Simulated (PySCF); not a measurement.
# C6H11FN radical: fields and orbitals

Aim: take C6H11FN radical and analyse its density (charges, bond critical points, surface potential), see where an electron leaves and enters and measure its response to a uniform field.

Computed with PySCF 2.14.0. Level: levels as typed in each script, gas phase, geometry from GFN2-xTB.

## 1. The starting structure

SMILES `C/C=C/C(F)C[N]C`, 19 atoms, charge 0, spin multiplicity 2.

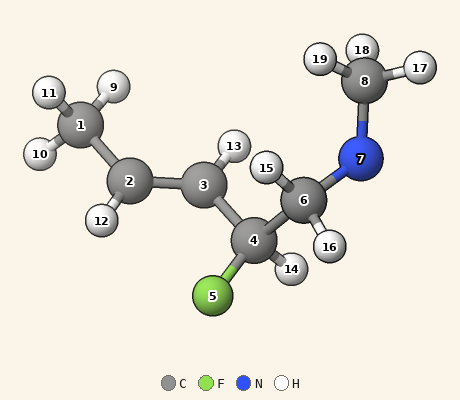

The geometry (carbon grey, fluorine green, nitrogen blue, hydrogen white); atoms are numbered from 1 in the order of the file.

As a file:

```csv
atom,x (Å),y (Å),z (Å)
C1,-2.94434,1.32346,0.09930
C2,-1.99188,0.17989,0.15888
C3,-0.83413,0.13580,-0.48164
C4,0.13075,-1.00050,-0.42107
F5,-0.43037,-2.10434,0.18450
C6,1.40072,-0.60079,0.39016
N7,2.20411,0.26208,-0.35707
C8,2.49612,1.52715,0.17661
H9,-2.54633,2.13558,-0.50398
H10,-3.89190,0.99735,-0.32851
H11,-3.14901,1.69363,1.10347
H12,-2.30258,-0.66330,0.76141
H13,-0.48874,0.96153,-1.08785
H14,0.44313,-1.31358,-1.42459
H15,1.08434,-0.20849,1.37275
H16,1.94459,-1.54548,0.54047
H17,3.58563,1.63106,0.25470
H18,2.18082,2.29606,-0.53949
H19,2.04121,1.72996,1.15717
```

## 2. Density, bond paths and surface potential (PBE0/def2-svp)

Input file input.py:

```python
import numpy as np
from pyscf import gto, scf, dft
from pyscf.scf import atom_ks, atom_hf
from scipy.linalg import block_diag

def solve(mol, dm0=None, hcore=None):
    mf = (dft.UKS if mol.spin else dft.RKS)(mol, xc='pbe0')
    mf.grids.level = 3
    mf = mf.density_fit(auxbasis='def2-universal-jkfit')
    mf.conv_tol, mf.max_cycle = 1e-8, 80
    if hcore is not None:
        mf.get_hcore = lambda *args: hcore
    mf.kernel(dm0)
    if not mf.converged:
        mf = mf.newton().run(mf.mo_coeff, mf.mo_occ, max_cycle=30)
    assert mf.converged, 'SCF not converged'
    return mf

mol = gto.M(atom='''
C     -2.94434     1.32346     0.09930
C     -1.99188     0.17989     0.15888
C     -0.83413     0.13580    -0.48164
C      0.13075    -1.00050    -0.42107
F     -0.43037    -2.10434     0.18450
C      1.40072    -0.60079     0.39016
N      2.20411     0.26208    -0.35707
C      2.49612     1.52715     0.17661
H     -2.54633     2.13558    -0.50398
H     -3.89190     0.99735    -0.32851
H     -3.14901     1.69363     1.10347
H     -2.30258    -0.66330     0.76141
H     -0.48874     0.96153    -1.08785
H      0.44313    -1.31358    -1.42459
H      1.08434    -0.20849     1.37275
H      1.94459    -1.54548     0.54047
H      3.58563     1.63106     0.25470
H      2.18082     2.29606    -0.53949
H      2.04121     1.72996     1.15717
''', basis='def2-svp', charge=0, spin=1, verbose=4)
mf = solve(mol)
mf.analyze()
# spherically averaged free atoms, for the promolecule
atm = atom_ks.get_atm_nrks(mol, xc='pbe0')
pro = block_diag(*[(atm[a[0]][2] * atm[a[0]][3]) @ atm[a[0]][2].T for a in mol._atom])
np.savez('result.npz', e=mf.e_tot, c=mf.mo_coeff, occ=mf.mo_occ, eps=mf.mo_energy, pro=pro, dip=mf.dip_moment(verbose=0), s2=mf.spin_square()[0])
```

Launch:

```
OMP_NUM_THREADS=1 python input.py
```

Log:

```text
[ENV] PYSCF_TMPDIR <dir>
[ENV] PYSCF_MAX_MEMORY 1650
[INPUT] verbose = 4
[INPUT] num. atoms = 19
[INPUT] num. electrons = 63
[INPUT] charge = 0
[INPUT] spin (= nelec alpha-beta = 2S) = 1
[INPUT] symmetry False subgroup None
[INPUT] Mole.unit = angstrom
[INPUT] Symbol           X                Y                Z      unit          X                Y                Z       unit  Magmom
[INPUT]  1 C     -2.944340000000   1.323460000000   0.099300000000 AA   -5.563996217602   2.500976936817   0.187649804169 Bohr   0.0
[INPUT]  2 C     -1.991880000000   0.179890000000   0.158880000000 AA   -3.764107672999   0.339942832548   0.300239686671 Bohr   0.0
[INPUT]  3 C     -0.834130000000   0.135800000000  -0.481640000000 AA   -1.576277252283   0.256624807716  -0.910167690636 Bohr   0.0
[INPUT]  4 C      0.130750000000  -1.000500000000  -0.421070000000 AA    0.247081690787  -1.890670987627  -0.795706979271 Bohr   0.0
[INPUT]  5 F     -0.430370000000  -2.104340000000   0.184500000000 AA   -0.813281432229  -3.976626272967   0.348654469982 Bohr   0.0
[INPUT]  6 C      1.400720000000  -0.600790000000   0.390160000000 AA    2.646977177201  -1.135328558377   0.737295544760 Bohr   0.0
[INPUT]  7 N      2.204110000000   0.262080000000  -0.357070000000 AA    4.165164248415   0.495259422726  -0.674764507298 Bohr   0.0
[INPUT]  8 C      2.496120000000   1.527150000000   0.176610000000 AA    4.716983174049   2.885895251130   0.333744530859 Bohr   0.0
[INPUT]  9 H     -2.546330000000   2.135580000000  -0.503980000000 AA   -4.811866322764   4.035661317099  -0.952384172258 Bohr   0.0
[INPUT] 10 H     -3.891900000000   0.997350000000  -0.328510000000 AA   -7.354625104195   1.884718350335  -0.620793929181 Bohr   0.0
[INPUT] 11 H     -3.149010000000   1.693630000000   1.103470000000 AA   -5.950766463517   3.200496856347   2.085256086674 Bohr   0.0
[INPUT] 12 H     -2.302580000000  -0.663300000000   0.761410000000 AA   -4.351245579901  -1.253455338424   1.438856368505 Bohr   0.0
[INPUT] 13 H     -0.488740000000   0.961530000000  -1.087850000000 AA   -0.923584746120   1.817028360553  -2.055738564608 Bohr   0.0
[INPUT] 14 H      0.443130000000  -1.313580000000  -1.424590000000 AA    0.837394337579  -2.482306442706  -2.692084939794 Bohr   0.0
[INPUT] 15 H      1.084340000000  -0.208490000000   1.372750000000 AA    2.049105625911  -0.393988999711   2.594121537497 Bohr   0.0
[INPUT] 16 H      1.944590000000  -1.545480000000   0.540470000000 AA    3.674742524568  -2.920533930993   1.021340278544 Bohr   0.0
[INPUT] 17 H      3.585630000000   1.631060000000   0.254700000000 AA    6.775858684024   3.082256692733   0.481313243927 Bohr   0.0
[INPUT] 18 H      2.180820000000   2.296060000000  -0.539490000000 AA    4.121152526974   4.338924565569  -1.019488346942 Bohr   0.0
[INPUT] 19 H      2.041210000000   1.729960000000   1.157170000000 AA    3.857327862723   3.269150606453   2.186734379563 Bohr   0.0

nuclear repulsion = 373.237945779126
number of shells = 81
number of NR pGTOs = 269
number of NR cGTOs = 167
basis = def2-svp
ecp = {}

******** <class 'pyscf.df.df_jk.DFUKS'> ********
method = DFUKS
initial guess = minao
damping factor = 0
level_shift factor = 0
DIIS = <class 'pyscf.scf.diis.CDIIS'>
diis_start_cycle = 1
diis_space = 8
diis_damp = 0
SCF conv_tol = 1e-08
SCF conv_tol_grad = None
SCF max_cycles = 80
direct_scf = False
number electrons alpha = 32  beta = 31
XC library pyscf.dft.libxc version 7.0.0
    S. Lehtola, C. Steigemann, M. J.T. Oliveira, and M. A.L. Marques.,  SoftwareX 7, 1–5 (2018)
XC functionals = pbe0
    C. Adamo and V. Barone.,  J. Chem. Phys. 110, 6158 (1999)
    M. Ernzerhof and G. E. Scuseria.,  J. Chem. Phys. 110, 5029 (1999)
radial grids:
    Treutler-Ahlrichs [JCP 102, 346 (1995); DOI:10.1063/1.469408] (M4) radial grids

becke partition: Becke, JCP 88, 2547 (1988); DOI:10.1063/1.454033
pruning grids: <function nwchem_prune at 0x7f8040947d80>
grids dens level: 3
symmetrized grids: False
atomic radii adjust function: <function treutler_atomic_radii_adjust at 0x7f804098c2c0>
small_rho_cutoff = 0
Set gradient conv threshold to 0.0001
tot grids = 220760
******** <class 'pyscf.df.df.DF'> ********
auxbasis = def2-universal-jkfit
init E= -389.754859767383
[... the frontier-level lines of each cycle are left out ...]


cycle= 1 E= -388.961218922528  delta_E= 0.794  |g|= 0.39  |ddm|= 3.09
cycle= 2 E= -388.939082646785  delta_E= 0.0221  |g|= 0.497  |ddm|= 0.939
cycle= 3 E= -389.029083599257  delta_E= -0.09  |g|= 0.0638  |ddm|= 0.547
cycle= 4 E= -389.030561873456  delta_E= -0.00148  |g|= 0.0356  |ddm|= 0.103
cycle= 5 E= -389.031218037481  delta_E= -0.000656  |g|= 0.0113  |ddm|= 0.0436
cycle= 6 E= -389.031284031158  delta_E= -6.6e-05  |g|= 0.00451  |ddm|= 0.0162
cycle= 7 E= -389.031296907086  delta_E= -1.29e-05  |g|= 0.000994  |ddm|= 0.00649
cycle= 8 E= -389.031297633726  delta_E= -7.27e-07  |g|= 0.000497  |ddm|= 0.00216
cycle= 9 E= -389.031297788998  delta_E= -1.55e-07  |g|= 0.000166  |ddm|= 0.000856
cycle= 10 E= -389.031297825022  delta_E= -3.6e-08  |g|= 9.02e-05  |ddm|= 0.000455
cycle= 11 E= -389.031297839346  delta_E= -1.43e-08  |g|= 4.54e-05  |ddm|= 0.000267
cycle= 12 E= -389.031297845345  delta_E= -6e-09  |g|= 2.86e-05  |ddm|= 0.000199
Extra cycle  E= -389.031297846743  delta_E= -1.4e-09  |g|= 3.1e-05  |ddm|= 8.98e-05
converged SCF energy = -389.031297846743  <S^2> = 0.75453945  2S+1 = 2.0045343
**** SCF Summaries ****
Total Energy =                        -389.031297846743371
Nuclear Repulsion Energy =             373.237945779125596
One-electron Energy =                -1269.049565693459272
Two-electron Energy =                  506.780322067590305
Two-electron Coulomb Energy =          560.345822495690982
DFT Exchange-Correlation Energy =      -53.565500428100698
**** MO energy ****
                             alpha | beta                alpha | beta
MO #1   energy= -24.7526002417498  | -24.7524174613575  occ= 1 | 1
MO #2   energy= -14.3971615993807  | -14.3777134995286  occ= 1 | 1
MO #3   energy= -10.3122698862677  | -10.3105606723943  occ= 1 | 1
MO #4   energy= -10.2589348582877  | -10.2600714180014  occ= 1 | 1
MO #5   energy= -10.2564597820231  | -10.2574879081085  occ= 1 | 1
MO #6   energy= -10.2358194234487  | -10.2356829183635  occ= 1 | 1
MO #7   energy= -10.2309071037594  | -10.2309868314065  occ= 1 | 1
MO #8   energy= -10.2301138545656  | -10.2301197230384  occ= 1 | 1
MO #9   energy= -1.20459818648048  | -1.20399433501699  occ= 1 | 1
MO #10  energy= -0.944948640377423 | -0.912118066114072 occ= 1 | 1
MO #11  energy= -0.825149218444097 | -0.823430467071173 occ= 1 | 1
MO #12  energy= -0.774417100332677 | -0.77055415882846  occ= 1 | 1
MO #13  energy= -0.720324284405696 | -0.717970260938308 occ= 1 | 1
MO #14  energy= -0.660126633027729 | -0.653926573232852 occ= 1 | 1
MO #15  energy= -0.609245459468633 | -0.597782933646019 occ= 1 | 1
...
Spherically averaged atomic KS for {'H', 'C', 'N', 'F'}

******** <class 'pyscf.scf.atom_ks.AtomSphAverageRKS'> ********
method = AtomSphAverageRKS
initial guess = vsap
damping factor = 0
level_shift factor = 0
diis_start_cycle = 1
diis_space = 12
SCF conv_tol = 1e-09
SCF conv_tol_grad = None
SCF max_cycles = 50
direct_scf = True
direct_scf_tol = 1e-13
XC library pyscf.dft.libxc version 7.0.0
    S. Lehtola, C. Steigemann, M. J.T. Oliveira, and M. A.L. Marques.,  SoftwareX 7, 1–5 (2018)
XC functionals = pbe0
    C. Adamo and V. Barone.,  J. Chem. Phys. 110, 6158 (1999)
    M. Ernzerhof and G. E. Scuseria.,  J. Chem. Phys. 110, 5029 (1999)
radial grids:
    Treutler-Ahlrichs [JCP 102, 346 (1995); DOI:10.1063/1.469408] (M4) radial grids

becke partition: Becke, JCP 88, 2547 (1988); DOI:10.1063/1.454033
pruning grids: <function nwchem_prune at 0x7f8040947d80>
grids dens level: 3
symmetrized grids: False
atomic radii adjust function: <function treutler_atomic_radii_adjust at 0x7f804098c2c0>
User specified grid scheme (100, 434)
small_rho_cutoff = 0
Set gradient conv threshold to 3.16228e-05
tot grids = 24752
init E= 335.626371908732
cycle= 1 E= 335.610739248095  delta_E= -0.0156  |g|=    0  |ddm|= 0.565
cycle= 2 E= 335.607091493338  delta_E= -0.00365  |g|=    0  |ddm|= 0.228
cycle= 3 E= 335.605919251866  delta_E= -0.00117  |g|=    0  |ddm|= 0.119
cycle= 4 E= 335.605716561441  delta_E= -0.000203  |g|=    0  |ddm|= 0.0556
cycle= 5 E= 335.605651963739  delta_E= -6.46e-05  |g|=    0  |ddm|= 0.0278
cycle= 6 E= 335.60564083339  delta_E= -1.11e-05  |g|=    0  |ddm|= 0.013
cycle= 7 E= 335.605637300996  delta_E= -3.53e-06  |g|=    0  |ddm|= 0.00652
cycle= 8 E= 335.605636689901  delta_E= -6.11e-07  |g|=    0  |ddm|= 0.00305
cycle= 9 E= 335.605636496158  delta_E= -1.94e-07  |g|=    0  |ddm|= 0.00153
cycle= 10 E= 335.605636462607  delta_E= -3.36e-08  |g|=    0  |ddm|= 0.000715
cycle= 11 E= 335.605636451973  delta_E= -1.06e-08  |g|=    0  |ddm|= 0.000358
cycle= 12 E= 335.605636450131  delta_E= -1.84e-09  |g|=    0  |ddm|= 0.000168
cycle= 13 E= 335.605636449422  delta_E= -7.09e-10  |g|=    0  |ddm|= 4.96e-05
Extra cycle  E= 335.60563644941  delta_E= -1.13e-11  |g|=    0  |ddm|= 1.31e-05
Atomic HF for atom  C  converged. SCF energy = 335.60563644941

******** <class 'pyscf.scf.atom_ks.AtomSphAverageRKS'> ********
method = AtomSphAverageRKS
initial guess = vsap
damping factor = 0
level_shift factor = 0
diis_start_cycle = 1
diis_space = 12
SCF conv_tol = 1e-09
SCF conv_tol_grad = None
SCF max_cycles = 50
direct_scf = True
direct_scf_tol = 1e-13
XC library pyscf.dft.libxc version 7.0.0
    S. Lehtola, C. Steigemann, M. J.T. Oliveira, and M. A.L. Marques.,  SoftwareX 7, 1–5 (2018)
XC functionals = pbe0
    C. Adamo and V. Barone.,  J. Chem. Phys. 110, 6158 (1999)
    M. Ernzerhof and G. E. Scuseria.,  J. Chem. Phys. 110, 5029 (1999)
radial grids:
    Treutler-Ahlrichs [JCP 102, 346 (1995); DOI:10.1063/1.469408] (M4) radial grids

becke partition: Becke, JCP 88, 2547 (1988); DOI:10.1063/1.454033
pruning grids: <function nwchem_prune at 0x7f8040947d80>
grids dens level: 3
symmetrized grids: False
atomic radii adjust function: <function treutler_atomic_radii_adjust at 0x7f804098c2c0>
User specified grid scheme (100, 434)
small_rho_cutoff = 0
Set gradient conv threshold to 3.16228e-05
tot grids = 25232
init E= 273.794405468772
cycle= 1 E= 273.793350968329  delta_E= -0.00105  |g|=    0  |ddm|= 0.0925
cycle= 2 E= 273.793278726876  delta_E= -7.22e-05  |g|=    0  |ddm|= 0.0393
cycle= 3 E= 273.793104011797  delta_E= -0.000175  |g|=    0  |ddm|= 0.0204
cycle= 4 E= 273.793103534113  delta_E= -4.78e-07  |g|=    0  |ddm|= 0.00329
cycle= 5 E= 273.793102353651  delta_E= -1.18e-06  |g|=    0  |ddm|= 0.00167
cycle= 6 E= 273.793102350751  delta_E= -2.9e-09  |g|=    0  |ddm|= 0.000258
cycle= 7 E= 273.793102343533  delta_E= -7.22e-09  |g|=    0  |ddm|= 0.000111
cycle= 8 E= 273.793102343503  delta_E= -3.04e-11  |g|=    0  |ddm|= 5.21e-06
Extra cycle  E= 273.793102343501  delta_E= -1.42e-12  |g|=    0  |ddm|= 5.76e-06
Atomic HF for atom  F  converged. SCF energy = 273.793102343501

******** <class 'pyscf.scf.atom_ks.AtomSphAverageRKS'> ********
method = AtomSphAverageRKS
initial guess = vsap
damping factor = 0
level_shift factor = 0
diis_start_cycle = 1
diis_space = 12
SCF conv_tol = 1e-09
SCF conv_tol_grad = None
SCF max_cycles = 50
direct_scf = True
direct_scf_tol = 1e-13
XC library pyscf.dft.libxc version 7.0.0
    S. Lehtola, C. Steigemann, M. J.T. Oliveira, and M. A.L. Marques.,  SoftwareX 7, 1–5 (2018)
XC functionals = pbe0
    C. Adamo and V. Barone.,  J. Chem. Phys. 110, 6158 (1999)
    M. Ernzerhof and G. E. Scuseria.,  J. Chem. Phys. 110, 5029 (1999)
radial grids:
    Treutler-Ahlrichs [JCP 102, 346 (1995); DOI:10.1063/1.469408] (M4) radial grids

becke partition: Becke, JCP 88, 2547 (1988); DOI:10.1063/1.454033
pruning grids: <function nwchem_prune at 0x7f8040947d80>
grids dens level: 3
symmetrized grids: False
atomic radii adjust function: <function treutler_atomic_radii_adjust at 0x7f804098c2c0>
User specified grid scheme (100, 434)
small_rho_cutoff = 0
Set gradient conv threshold to 3.16228e-05
tot grids = 24536
init E= 318.994272839194
cycle= 1 E= 318.988836866318  delta_E= -0.00544  |g|=    0  |ddm|= 0.313
cycle= 2 E= 318.987233313981  delta_E= -0.0016  |g|=    0  |ddm|= 0.149
cycle= 3 E= 318.986158211624  delta_E= -0.00108  |g|=    0  |ddm|= 0.0771
cycle= 4 E= 318.986107430557  delta_E= -5.08e-05  |g|=    0  |ddm|= 0.0272
cycle= 5 E= 318.986073656745  delta_E= -3.38e-05  |g|=    0  |ddm|= 0.0136
cycle= 6 E= 318.986072066985  delta_E= -1.59e-06  |g|=    0  |ddm|= 0.00482
cycle= 7 E= 318.986071012272  delta_E= -1.05e-06  |g|=    0  |ddm|= 0.00241
cycle= 8 E= 318.986070962512  delta_E= -4.98e-08  |g|=    0  |ddm|= 0.000853
cycle= 9 E= 318.986070929514  delta_E= -3.3e-08  |g|=    0  |ddm|= 0.000426
cycle= 10 E= 318.986070927957  delta_E= -1.56e-09  |g|=    0  |ddm|= 0.000151
cycle= 11 E= 318.986070926867  delta_E= -1.09e-09  |g|=    0  |ddm|= 5e-05
cycle= 12 E= 318.986070926844  delta_E= -2.35e-11  |g|=    0  |ddm|= 5.93e-06
Extra cycle  E= 318.986070926842  delta_E= -1.99e-12  |g|=    0  |ddm|= 5.36e-06
Atomic HF for atom  N  converged. SCF energy = 318.986070926842

******** <class 'pyscf.scf.atom_ks.AtomSphAverageRKS'> ********
method = AtomSphAverageRKS
initial guess = vsap
damping factor = 0
level_shift factor = 0
diis_start_cycle = 1
diis_space = 12
SCF conv_tol = 1e-09
SCF conv_tol_grad = None
SCF max_cycles = 50
direct_scf = True
direct_scf_tol = 1e-13
XC library pyscf.dft.libxc version 7.0.0
    S. Lehtola, C. Steigemann, M. J.T. Oliveira, and M. A.L. Marques.,  SoftwareX 7, 1–5 (2018)
XC functionals = pbe0
    C. Adamo and V. Barone.,  J. Chem. Phys. 110, 6158 (1999)
    M. Ernzerhof and G. E. Scuseria.,  J. Chem. Phys. 110, 5029 (1999)
radial grids:
    Treutler-Ahlrichs [JCP 102, 346 (1995); DOI:10.1063/1.469408] (M4) radial grids

becke partition: Becke, JCP 88, 2547 (1988); DOI:10.1063/1.454033
pruning grids: <function nwchem_prune at 0x7f8040947d80>
grids dens level: 3
symmetrized grids: False
atomic radii adjust function: <function treutler_atomic_radii_adjust at 0x7f804098c2c0>
User specified grid scheme (100, 434)
small_rho_cutoff = 0
Set gradient conv threshold to 3.16228e-05
tot grids = 26240
init E= 372.811222952926
cycle= 1 E= 372.803832944367  delta_E= -0.00739  |g|=    0  |ddm|= 0.207
cycle= 2 E= 372.803818509209  delta_E= -1.44e-05  |g|=    0  |ddm|= 0.00912
cycle= 3 E= 372.803818453787  delta_E= -5.54e-08  |g|=    0  |ddm|= 0.000565
cycle= 4 E= 372.803818453579  delta_E= -2.08e-10  |g|=    0  |ddm|= 3.46e-05
Extra cycle  E= 372.803818453578  delta_E= -7.96e-13  |g|=    0  |ddm|= 2.12e-06
Atomic HF for atom  H  converged. SCF energy = 372.803818453578
```

Run time: 1.9 min. Hardware: 1 thread of AMD EPYC (Zen 3), shared host; peak memory 0.71 GiB.

The free atoms at the end serve only for the promolecule density; their printed energies are not used.

[end of part 1 of 4]
